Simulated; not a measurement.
# Formation energy and levels of the vacancy V_C (site 1) in SiC (P6_3mc)

Aim: at which Fermi levels does V_C (site 1) in SiC (P6_3mc) change its charge? The model is a cell of 108 host atoms with 1 C taken out.

Program: an electronic-structure code. Level of theory: place-levels on r2SCAN runs: charge-transition levels and formation energies with image-charge correction and potential alignment at the atomic sites; PAW set soft_1. Results are calculated unless marked as measured.

**What experiment says.**

“Charge spill-out and work function of few-layer graphene on SiC(0001)” (2018, arxiv:1806.04908) quotes from earlier work for SiC, 6H (bulk crystal, literature): band gap (indirect gap, experimental literature value) 3.03 eV [Literature value cited in passing in the theory part; temperature and measurement method …].

Most raw output is cut from this account.

## Step 1: Starting point

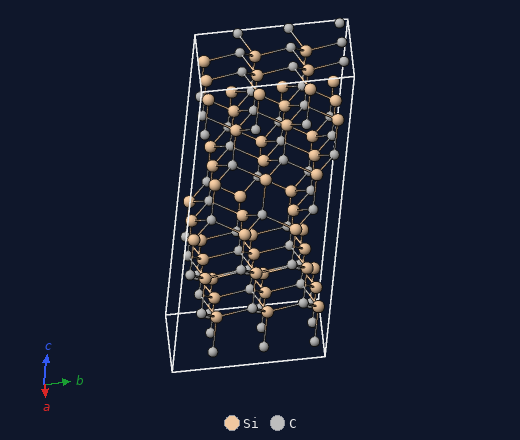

The starting structure, seen slightly off an axis (silicon light orange, carbon light grey). Bonds to atoms that aren't drawn are left out. Some periodic images of atoms are drawn too.

The cell holds 107 atoms: 54 Si and 53 C. Its edges and angles: a = 9.236 Å, b = 9.236 Å, c = 15.108 Å, α = 90.0°, β = 90.0°, γ = 120.0°. It derives from SiC (space group P6_3mc). Nearest the centre at fractional (0.556, 0.444, 0.542): Si88 at 1.89 Å, Si53 at 1.89 Å, Si100 at 1.89 Å, Si51 at 1.89 Å, C47 at 3.08 Å, C94 at 3.08 Å, C106 at 3.08 Å, C11 at 3.08 Å.

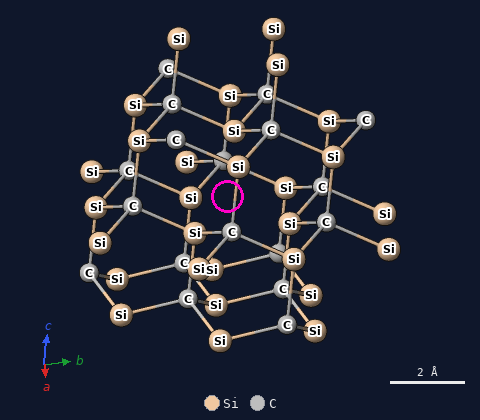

The atoms within 5 Å of the centre. A ring marks the centre wherever it is empty.

The host's dielectric constants go in as inputs: (7.09, 7.09, 7.35) for the electrons alone, (10.43, 10.43, 10.95) with the ions, computed on the host (DFPT, PBEsol, on the r2SCAN cell), and a cell off the functional's own equilibrium shifts the ionic part.

The cell's shortest repeat is 9.2 Å.

## Step 2: Charge states

A transition level is the Fermi level at which two charge states cost the same, so each charge needs its own total energy, at its own relaxed structure.

Random displacements of about 0.05 Å break the site symmetry at the start, so that the relaxation can reach a distorted minimum if there is one. Forces are taken at one point at (¼, ¼, ¼). The cell holds 2 electrons more than the neutral one, with a uniform background that keeps it neutral on the whole.

The sampling was tested on the host first: at the k-points planned (1x1x1 shifted 0.25 0.25 0.25) its energy lies -0.041 eV an atom from the dense-mesh value, a large miss, so this sampling is coarse for the host.

One of the inputs; charge, spin and start change from state to state.

qm2.relax/input.yaml

```yaml
crystal:
  lattice:
    - [3.07866498, 0.0, 0.0]
    - [-1.53933249, 2.66620208, 0.0]
    - [0.0, 0.0, 15.1078644]
  atoms:
    - { symbol: Si, position: [0.33333333, 0.66666667, 0.8329854] }
    - { symbol: Si, position: [0.66666667, 0.33333333, 0.3329854] }
    - { symbol: Si, position: [0.66666667, 0.33333333, 0.66650102] }
    - { symbol: Si, position: [0.33333333, 0.66666667, 0.16650102] }
    - { symbol: Si, position: [0.0, 0.0, 0.49972248] }
    - { symbol: Si, position: [0.0, 0.0, 0.99972248] }
    - { symbol: C, position: [0.0, 0.0, 0.87436694] }
    - { symbol: C, position: [0.0, 0.0, 0.37436694] }
    - { symbol: C, position: [0.33333333, 0.66666667, 0.70799668] }
    - { symbol: C, position: [0.66666667, 0.33333333, 0.20799668] }
    - { symbol: C, position: [0.66666667, 0.33333333, 0.54152848] }
    - { symbol: C, position: [0.33333333, 0.66666667, 0.04152848] }
  supercell: [3, 3, 1]
  defects: [{ vacancy: 58 }]
total_charge: -2
basis:
  ecutwfc: 500
  xc_grid: 2
hamiltonian:
  xc: r2scan
  pseudopotentials: { kind: paw, paw: { folder: soft_1 } }
kpoints:
  mp_grid: { grid: [1, 1, 1], shift: [0.25, 0.25, 0.25] }
scf:
  occupations: { method: fixed }
  max_iter: 60
output:
  forces: true
  charged_corrections:
    epsilon: [7.09, 7.09, 7.35]
    static_epsilon: [10.43, 10.43, 10.95]
relax:
  f_tol: 0.02
  max_steps: 80
  random_displacement: { amplitude: 0.05, seed: 7300 }
checkpoint:
  write: "../qm2.relax.run"
  compress: false
  write_wavefunctions: true
  write_every: 100000
```

On the command line:

```bash
dft run input.yaml --threads 4 --pin off --max-ram 15073MiB --backend cpu --events-out ev --progress --plain --runs-dir out
```

Defect states can disperse in a cell of this size, so the energy is taken again at a 2×2×2 shifted mesh, on the relaxed structure.

The run of this state that the levels use, under r2SCAN:

qm2.point/input.yaml

```yaml
crystal:
  checkpoint: "../qm2.relax.run"
  host: checkpoint
total_charge: -2
basis:
  ecutwfc: 500
  xc_grid: 2
hamiltonian:
  xc: r2scan
  pseudopotentials: { kind: paw, paw: { folder: soft_1 } }
kpoints:
  mp_grid: { grid: [2, 2, 2], shift: [0.5, 0.5, 0.5] }
scf:
  occupations: { method: fermi_dirac, width: 0.01 }
  max_iter: 60
output:
  forces: true
  eigenvalues: true
  charged_corrections:
    epsilon: [7.09, 7.09, 7.35]
    static_epsilon: [10.43, 10.43, 10.95]
    defect_position: [0.555556, 0.444444, 0.541528]
  eigenstates: { localisation: true }
  populations: true
  band_densities: [{ bands: [v1, v1] }, { bands: [c1, c1] }]
  write_density: true
  write_potential: true
  volumetric_format: npy
checkpoint:
  read: "../qm2.relax.run"
  write: "../qm2.point.run"
  compress: false
  write_wavefunctions: false
  write_every: 100000
```

Relaxations under r2SCAN at one point at (¼, ¼, ¼); times on 4 threads of Arm Neoverse V2, shared host:

| charge | moment (μB) | occupations | outcome | steps | largest displacement against the far atoms (Å) | time |
| --- | --- | --- | --- | --- | --- | --- |
| −2 | 0 | fixed | converged | 10 | 0.67 | 3.8 min |
| −2 | 2 | fixed | converged | 10 | 0.23 | 10 min |
| −1 | 1 | fixed | converged | 16 | 0.41 | 18 min |
| 0 | 0 | fixed | converged | 7 | 0.25 | 2.9 min |
| 0 | 2 | fixed | converged | 7 | 0.11 | 8 min |
| +1 | 1 | fixed | converged | 6 | 0.09 | 7.1 min |
| +2 | 0 | fixed | converged | 5 | 0.15 | 2.5 min |
| +2 | 2 | fixed | converged | 11 | 0.09 | 11 min |

Single points under r2SCAN at a 2×2×2 shifted mesh; times on 4 threads of Arm Neoverse V2, shared host:

| charge | moment (μB) | occupations | outcome | time |
| --- | --- | --- | --- | --- |
| −2 | 0 | fermi-dirac | converged | 2.9 min |
| −2 | 2 | fermi-dirac | converged | 7.1 min |
| −1 | 1 | fermi-dirac | converged | 8 min |
| 0 | 0 | fermi-dirac | converged | 2.9 min |
| 0 | 2 | fermi-dirac | converged | 8.1 min |
| +1 | 1 | fermi-dirac | converged | 8.9 min |
| +2 | 0 | fermi-dirac | converged | 2.7 min |
| +2 | 2 | fermi-dirac | converged | 12 min |

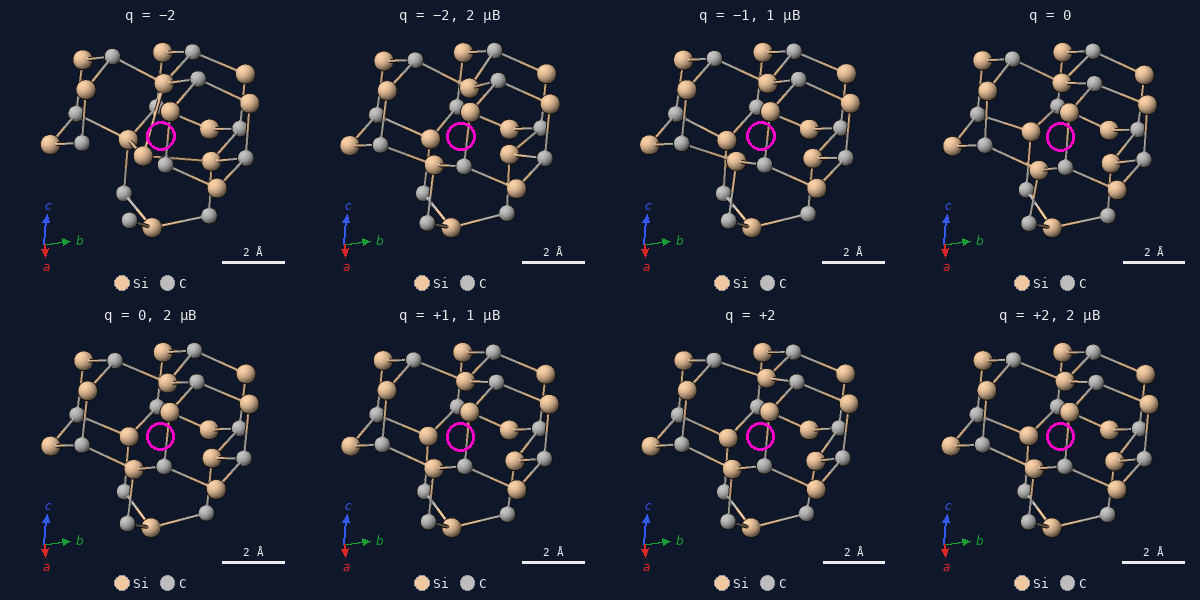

The structures near the centre after relaxation with r2SCAN, by charge. A ring marks the centre wherever it is empty.

Distances (Å) from the ideal centre to the nearest atoms after relaxation with r2SCAN:

| charge | moment (μB) | 1. | 2. | 3. | 4. | 5. | 6. |
| --- | --- | --- | --- | --- | --- | --- | --- |
| −2 | 0 | Si 1.22 | Si 1.84 | Si 1.85 | Si 1.85 | C 2.99 | C 3.00 |
| −2 | 2 | Si 1.69 | Si 1.70 | Si 1.70 | Si 1.74 | C 3.03 | C 3.04 |
| −1 | 1 | Si 1.50 | Si 1.85 | Si 1.85 | Si 1.85 | C 3.00 | C 3.01 |
| 0 | 0 | Si 1.81 | Si 1.82 | Si 1.85 | Si 1.88 | C 2.92 | C 2.95 |
| 0 | 2 | Si 1.83 | Si 1.84 | Si 1.85 | Si 1.88 | C 3.04 | C 3.04 |
| +1 | 1 | Si 1.92 | Si 1.92 | Si 1.93 | Si 1.96 | C 3.04 | C 3.04 |
| +2 | 0 | Si 1.97 | Si 2.01 | Si 2.02 | Si 2.04 | C 3.06 | C 3.06 |
| +2 | 2 | Si 1.91 | Si 1.91 | Si 1.93 | Si 1.96 | C 3.02 | C 3.03 |

## Step 3: Placing the levels, r2SCAN

A charged cell interacts with its images and the background, and its potential has another zero than the host's. place-levels removes the first by a point-charge model, screened by the static dielectric constant since the ions have relaxed around the charge, and the second by comparing potentials at atoms far from the defect.

The host is a run of the defect-free crystal in the same cutoffs, grids and k-points, so that basis and sampling errors cancel in part in the differences. The host is run in a cell of 12 atoms on a matching mesh. Its band edges are searched through the zone by a band path, so the gap is smaller than, or equal to, that on the mesh. Chemical potentials are energies per atom of C (diamond), run with the same functional and cutoff. Carbon is taken as diamond, which semilocal functionals can put about 0.1 eV an atom over graphite.

levels.point.yaml

```yaml
host:
  run: host.point.run
states: [qm2.point.run, qm2_M2.point.run, qm1_M1.point.run, q0.point.run, q0_M2.point.run, qp1_M1.point.run, qp2.point.run, qp2_M2.point.run]
geometry_from:
  qm2.point.run: qm2.relax.run
  qm2_M2.point.run: qm2_M2.relax.run
  qm1_M1.point.run: qm1_M1.relax.run
  q0.point.run: q0.relax.run
  q0_M2.point.run: q0_M2.relax.run
  qp1_M1.point.run: qp1_M1.relax.run
  qp2.point.run: qp2.relax.run
  qp2_M2.point.run: qp2_M2.relax.run
  host.point.run: host.relax.run
chemical_potentials:
  C:
    energy: -251.553391
    dataset: "<sha256 of the dataset>"
epsilon: [7.09, 7.09, 7.35]
static_epsilon: [10.43, 10.43, 10.95]
vertical:
  - { from: qm2.point.run, to: qm2.point_neutral.run }
  - { from: qm2_M2.point.run, to: qm2_M2.point_neutral.run }
  - { from: qm1_M1.point.run, to: qm1_M1.point_neutral.run }
  - { from: qp1_M1.point.run, to: qp1_M1.point_neutral.run }
  - { from: qp2.point.run, to: qp2.point_neutral.run }
  - { from: qp2_M2.point.run, to: qp2_M2.point_neutral.run }
```

On the command line:

```bash
dft place-levels levels.point.yaml -- --threads 4 --pin off --max-ram 15073MiB
```

Elapsed: 1 s, on 4 threads of Arm Neoverse V2, shared host.

Under r2SCAN the gap is 2.37 eV, (+2/+1) 1.24, (+1/0) 1.41, (0/−1) 2.40 (outside the gap), (−1/−2) 2.33 eV; the steps are inverted, so the lowest state changes at (0/−2) 2.37 eV.

Levels between the charges placed, in eV above the valence top:

|  | gap (eV) | (+2/+1) | (+1/0) | (0/−1) | (−1/−2) |
| --- | --- | --- | --- | --- | --- |
| r2SCAN | 2.37 | 1.24 | 1.41 | 2.40 | 2.33 |

Corrections by state:

| charge | moment (μB) | image terms and alignment (eV) | band filling (eV) | ε used | over the lowest of its charge, as the program ranks them, band filling apart (eV) |
| --- | --- | --- | --- | --- | --- |
| +2 | 0.0 | 0.425 | - | principal values (10.43, 10.43, 10.95) | 0.000 |
| +1 | 1.0 | 0.067 | - | principal values (10.43, 10.43, 10.95) | 0.000 |
| 0 | 0.0 | 0.000 | - | - | 0.000 |
| −1 | 1.0 | 0.242 | - | principal values (10.43, 10.43, 10.95) | 0.000 |
| −2 | 0.0 | 0.783 | - | principal values (10.43, 10.43, 10.95) | 0.000 |
| +2 | 2.0 | 0.207 | - | principal values (10.43, 10.43, 10.95) | 1.641 |
| 0 | 2.0 | 0.000 | - | - | 0.203 |
| −2 | 2.0 | 0.761 | - | principal values (10.43, 10.43, 10.95) | 0.239 |

The charged structures listed were also run neutral, and place-levels reads from each pair, by the potential or the spins, how wide the charge is by which they differ; that can be the carrier of either run.

| charge | rms radius (Å) | spread where it is widest against the cell (Å) | wide from (Å) | reading |
| --- | --- | --- | --- | --- |
| +2 | 3.2 | 1.67 | 1.39 | wide |
| +1 | 2.8 | 1.49 | 1.39 | wide |
| −1 | 2.6 | 1.69 | 1.39 | wide |
| −2 | 2.6 | 1.51 | 1.39 | wide |

The neutral runs of these pairs need not share the spin of the lowest neutral state, and very wide values only mean spread over the cell.

From the program's caveats on the states, each cut to its opening words:

- charge +2, −1 (1 μB): it parts from the run at its places by a charge that spreads by about 1.7 Å along one vector (1.4 Å or more is wide), by its potential at epsilon [7.09, 7.09, [...]
- charge +1 (1 μB), −2: it parts from the run at its places by a charge that spreads by about 1.5 Å along one vector (1.4 Å or more is wide), by its potential at epsilon [7.09, 7.09, [...]
- charge +1 (1 μB): the host's ions (past the first shell or, of a walk that freed a part, those that it held) aren't shown at rest: they stand up to 0.047 Å off their sites, 0.53 [...]
- charge +1 (1 μB), −1 (1 μB), +2 (2 μB), 0 (2 μB), −2 (2 μB): flagged: stability check not made
- charge −1 (1 μB): its sublattices stand up to 0.0223 Å off the host's, which by the two runs' forces adds about +0.02 eV to its energy against the host's, and moves the band [...]
- charge −2: its sublattices stand up to 0.0329 Å off the host's, which by the two runs' forces adds about +0.02 eV to its energy against the host's, and moves the band [...]
- charge +2 (2 μB): it parts from the run at its places by a charge that spreads by about 4.2 Å along one vector (2.6 Å or more is wide), by its potential at epsilon [7.09, 7.09, [...]
- charge +2 (2 μB): its alignment with the host at atomic sites is doubtful: the mean over the far sites moves by +0.1299 eV from their farther parts to their nearer, more than [...]
- charge +2 (2 μB): the host's ions (past the first shell or, of a walk that freed a part, those that it held) aren't shown at rest: they stand up to 0.060 Å off their sites, 0.24 [...]
- charge +2 (2 μB): its moments are held at its close (magnetization.spin_locking), by a field of 0.964 eV a Bohr magneton, and its energy and levels are of the state that this [...]
- charge −2 (2 μB): it parts from the run at its places by a charge that spreads by about 1.4 Å along one vector (1.4 Å or more is wide), by its potential at epsilon [7.09, 7.09, [...]

Chemical potentials of the elements' reference phases, run alike. Formation energies (elemental references), with the Fermi level at the valence top and at the conduction bottom (gap 2.37 eV):

| charge | at valence top (eV) | at conduction bottom (eV) | correction included (eV) |
| --- | --- | --- | --- |
| +2 | 2.41 | 7.15 | 0.42 |
| +1 | 3.65 | 6.02 | 0.07 |
| 0 | 5.06 | 5.06 | 0.00 |
| −1 | 7.46 | 5.09 | 0.24 |
| −2 | 9.79 | 5.06 | 0.78 |

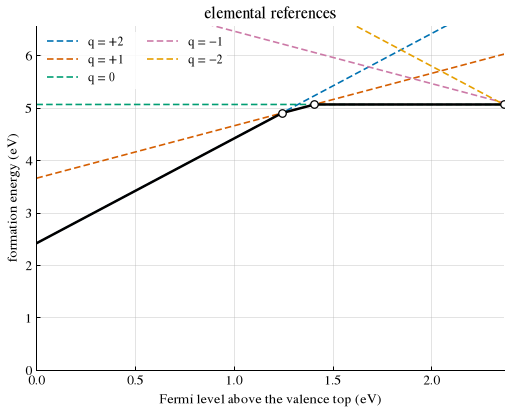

Formation energy against Fermi level; the thick line follows the lowest charge state and circles mark the transition levels.

The charge transition levels (eV, zero at the valence-band top of the host):

|  | conduction bottom | valence top |
| --- | --- | --- |
| V_C1 | 2.37 | 0.00 |

|  | level | energy (eV) |
| --- | --- | --- |
| V_C1 | (+2/+1) | 1.24 |
| V_C1 | (+1/0) | 1.41 |
| V_C1 | (0/−2) | 2.37 |

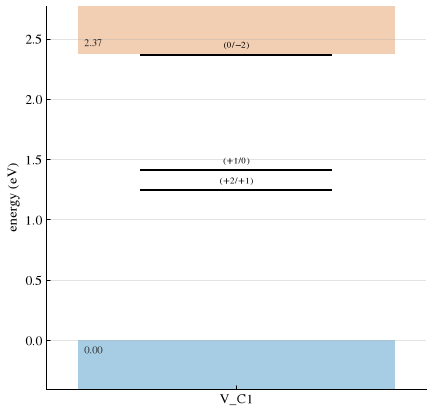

Charge transition levels. Shaded: valence and conduction bands.

## Step 4: Effect of the sampling

The relaxations' own energies give the levels at their sampling, for comparison.

levels.relax_mesh.yaml

```yaml
host:
  run: host.relax.run
states: [qm2.relax.run, qm2_M2.relax.run, qm1_M1.relax.run, q0.relax.run, q0_M2.relax.run, qp1_M1.relax.run, qp2.relax.run, qp2_M2.relax.run]
chemical_potentials:
  C:
    energy: -251.553391
    dataset: "<sha256 of the dataset>"
```

On the command line:

```bash
dft place-levels levels.relax_mesh.yaml -- --threads 4 --pin off --max-ram 15073MiB
```

It took 0.28 s on 4 threads.

Levels between neighbouring charges, in eV above the valence top:

|  | gap (eV) | (+2/+1) | (+1/0) | (0/−1) | (−1/−2) |
| --- | --- | --- | --- | --- | --- |
| one point at (¼, ¼, ¼) | 2.38 | 0.96 | 1.32 | 2.25 | 2.27 |
| a 2×2×2 shifted mesh | 2.37 | 1.24 | 1.41 | 2.40 | 2.33 |

Going from one point at (¼, ¼, ¼) to a 2×2×2 shifted mesh moves the levels that carry no band-filling term by up to 0.28 eV and formation energies against the elements by up to 0.45 eV.

## Step 5: place-levels, PBEsol

PBEsol on the same structure is run to see how far the result rests on the functional, though not on the errors that semilocal functionals share.

qm2.pbesol/input.yaml, as its differences from qm2.point/input.yaml of step 2:

```diff
@@ -5,7 +5,7 @@
 basis:
-  ecutwfc: 500
+  ecutwfc: 420
   xc_grid: 2
 hamiltonian:
-  xc: r2scan
-  pseudopotentials: { kind: paw, paw: { folder: soft_1 } }
+  xc: pbesol
+  pseudopotentials: { kind: paw, paw: { folder: soft_1 }, xc_functional: pbe }
 kpoints:
@@ -29,4 +29,3 @@
 checkpoint:
-  read: "../qm2.relax.run"
-  write: "../qm2.point.run"
+  write: "../qm2.pbesol.run"
   compress: false
```

Run time: 2.1 min. Hardware: 4 threads; peak memory 6 GiB.

levels.pbesol.yaml

```yaml
host:
  run: host.pbesol.run
  levels_from: { run: edges.pbesol.run }
states: [qm2.pbesol.run, qm2_M2.pbesol.run, qm1_M1.pbesol.run, q0.pbesol.run, q0_M2.pbesol.run, qp1_M1.pbesol.run, qp2.pbesol.run, qp2_M2.pbesol.run]
geometry_from:
  qm2.pbesol.run: qm2.relax.run
  qm2_M2.pbesol.run: qm2_M2.relax.run
  qm1_M1.pbesol.run: qm1_M1.relax.run
  q0.pbesol.run: q0.relax.run
  q0_M2.pbesol.run: q0_M2.relax.run
  qp1_M1.pbesol.run: qp1_M1.relax.run
  qp2.pbesol.run: qp2.relax.run
  qp2_M2.pbesol.run: qp2_M2.relax.run
  host.pbesol.run: host.relax.run
chemical_potentials:
  C:
    energy: -246.668769
    dataset: "<sha256 of the dataset>"
```

On the command line:

```bash
dft place-levels levels.pbesol.yaml -- --threads 4 --pin off --max-ram 15073MiB
```

Wall time 0.62 s (4 threads).

Under PBEsol the gap is 1.90 eV, (+2/+1) 1.07, (+1/0) 1.14, (0/−1) 2.19 (outside the gap), (−1/−2) 2.05 (outside the gap) (with band filling) eV.

## Step 6: Cost and result

Levels between neighbouring charges, in eV above each run's own valence top:

|  | gap (eV) | (+2/+1) | (+1/0) | (0/−1) | (−1/−2) | CPU time a state at this stage (restarts are quicker than cold starts) |
| --- | --- | --- | --- | --- | --- | --- |
| r2SCAN, 2×2×2 shifted mesh | 2.37 | 1.24 | 1.41 | 2.40 | 2.33 | 25 min |
| PBEsol on r2SCAN structures, 2×2×2 shifted mesh | 1.90 | 1.07 | 1.14 | 2.19 | 2.05 | 14 min |

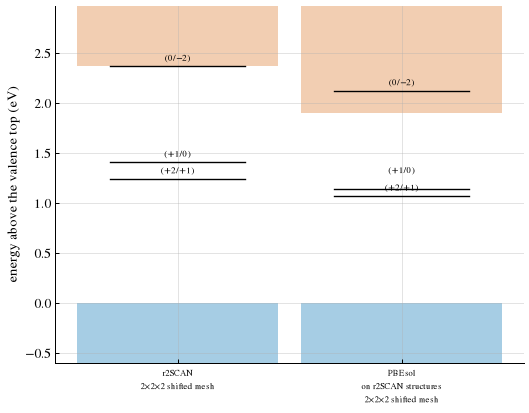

Levels between stable charges at each rung, each against its own band edges (shaded).

## Step 7: Outcome

```yaml
gap_of_the_host: 2.37 eV (r2SCAN)
level_plus_2_plus_1: 1.24 eV above the valence top
level_plus_1_over_0: 1.41 eV above the valence top
level_0_minus_1: 2.40 eV above the valence top, past the conduction bottom, not a change between lowest states
level_minus_1_minus_2: 2.33 eV above the valence top, not a change between lowest states
lowest_of_the_charges_placed_just_above_the_valence_top_0p02_ev: +2
lowest_of_the_charges_placed_just_below_the_conduction_bottom_0p02_ev: 0
lowest_formation_energy_at_mid_gap_of_the_charges_run_elemental_references: 4.78 eV
```

**Reading.** Of the charges placed (−2, −1, 0, +1 and +2), the lowest changes at 1.24 eV (+2/+1) and 1.41 eV (+1/0) above the valence top, in a gap of 2.37 eV. (0/−1) and (−1/−2) lie 0.03 and 0.03 eV from a band edge, less than the doubt on such levels. Charges above +2 were not placed, so these runs say nothing of levels that involve them. States placed: +2 at 0 μB and 2 μB; +1 at 1 μB; 0 at 0 μB and 2 μB; −1 at 1 μB; −2 at 0 μB and 2 μB. Other spin states or structures, where not listed, weren't placed. Going from one point at (¼, ¼, ¼) to a 2×2×2 shifted mesh moves the levels that carry no band-filling term by up to 0.28 eV and formation energies against the elements by up to 0.45 eV. The program doubts the alignment of potentials for at least one state, a sign that the cell is small. Limits: r2SCAN makes the gap too small and tends to spread out bound carriers; force components of up to 0.46 eV/Å remain in a run at the final settings.

Comparison with the measured values:

```
                             quantity  measured           PBEsol           r2SCAN
band gap (least gap of the host) (eV)      3.03  1.90 (-1.13 eV)  2.37 (-0.66 eV)
```

Measured values from arxiv:1806.04908 (2018).

How well it matches: For the band gap, of the levels listed nearest comes r2SCAN (-0.66 eV, a clear miss) and farthest PBEsol (-1.13 eV, a clear miss). Local and semilocal functionals usually give gaps below the measured ones. Zero-point and thermal motion shift the measured gap.

[Logs are printed without paths, hosts, clocks, repeated set-up lines and the standing remarks that a program may print on its own settings, such as how far it seeks lower states.]

[Hosts, paths, dates, database ids (printed as entryN), source tags and the programs' standing remarks are cut or masked in the printed files.]

[Where a table of states has a column of steps, it counts the stored structures, which are thinned; the runs took as many ionic steps or more.]

[A defect's name tells the site on which it was built; relaxed atoms can leave that site.]

[For some hosts the program warned that the k-mesh of the response run may be too coarse for force constants and the static dielectric constant; such warnings are not shown here.]
